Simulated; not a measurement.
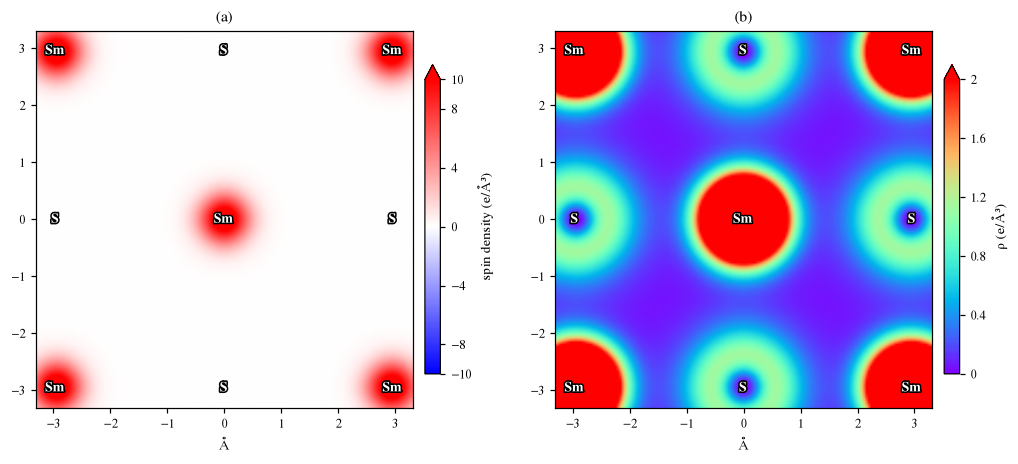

The picture shows: SmS. (a) magnetisation density (up minus down); (b) valence electron density on the (100) plane of the conventional cell.

Space group Fm-3m; computed pressure about −2 GPa in this cell; the SCF solution may not be the lowest one; no Hubbard U on the f states and no spin–orbit coupling; spin-polarised.

The calculation used Kohn-Sham DFT of a periodic cell, r2SCAN, built-in PAW.

Core electrons are frozen (PAW), and the valence fields are smoothed inside the atomic spheres.

### What does the map show?

The section cuts through Sm and S sites. Sm–S (2.96 Å): ρ at the midpoint is about 0.2 e/Å³. Between the atoms the lowest density in this plane is 0.05 e/Å³. The spin density sits on Sm: +5.7 μB (×4) in one cell of 8 atoms, with smaller moments on S (up to −0.06 μB): parallel moments, as they must be, since the calculation's own cell holds one magnetic site. The cell of the calculation (2 atoms) carries 5.9 μB of net spin moment.

Timing: a run of the r2SCAN single point behind this (2 atoms in its input) took 42 s (wall time) on 2 threads of Arm Neoverse V1, with a peak memory of 0.8 GiB. The host was shared, so the time is rough. The program was a development build.
